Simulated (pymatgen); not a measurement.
# What a change of the lattice constants does to the lines of RbClO₄

RbClO₄ in the orthorhombic space group Pnma, with a = 9.269 Å, b = 5.814 Å and c = 7.490 Å. Kinematic patterns for X-rays of 1.2398 Å, computed for this cell and for copies with all axes scaled by −1.0 % and +2.0 %.

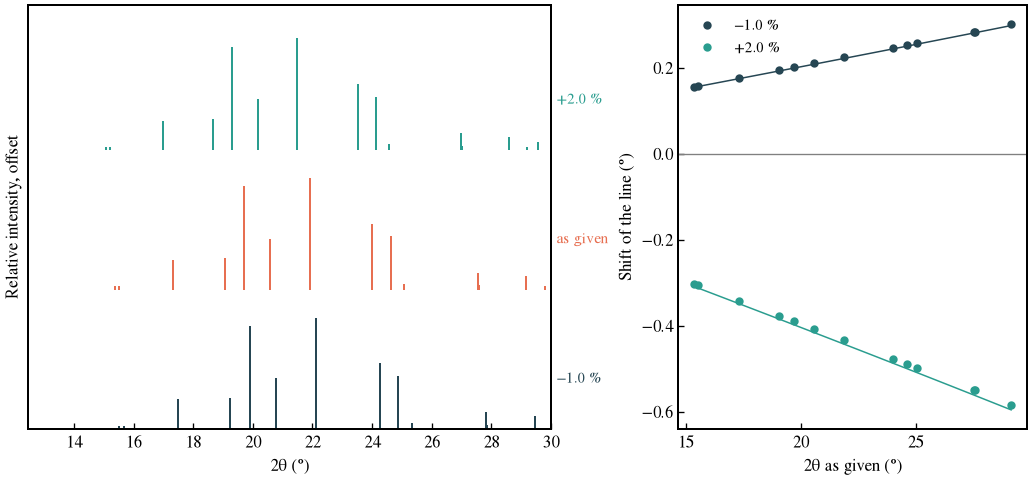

When every axis grows by 2.0 %, (200) at 15.37° moves by −0.30° and (220) at 29.16° by −0.58°. Differentiating Bragg's law gives Δ(2θ) = −2 tan θ · Δd/d (the curves on the right), so the same strain shifts lines at high angles most. That's why lattice constants are best taken from them.

Run times and hardware (pymatgen, X-ray powder pattern, RbClO4): 3 runs, 2.6 to 2.8 s each, on 1 thread of Arm Neoverse N1, shared host.
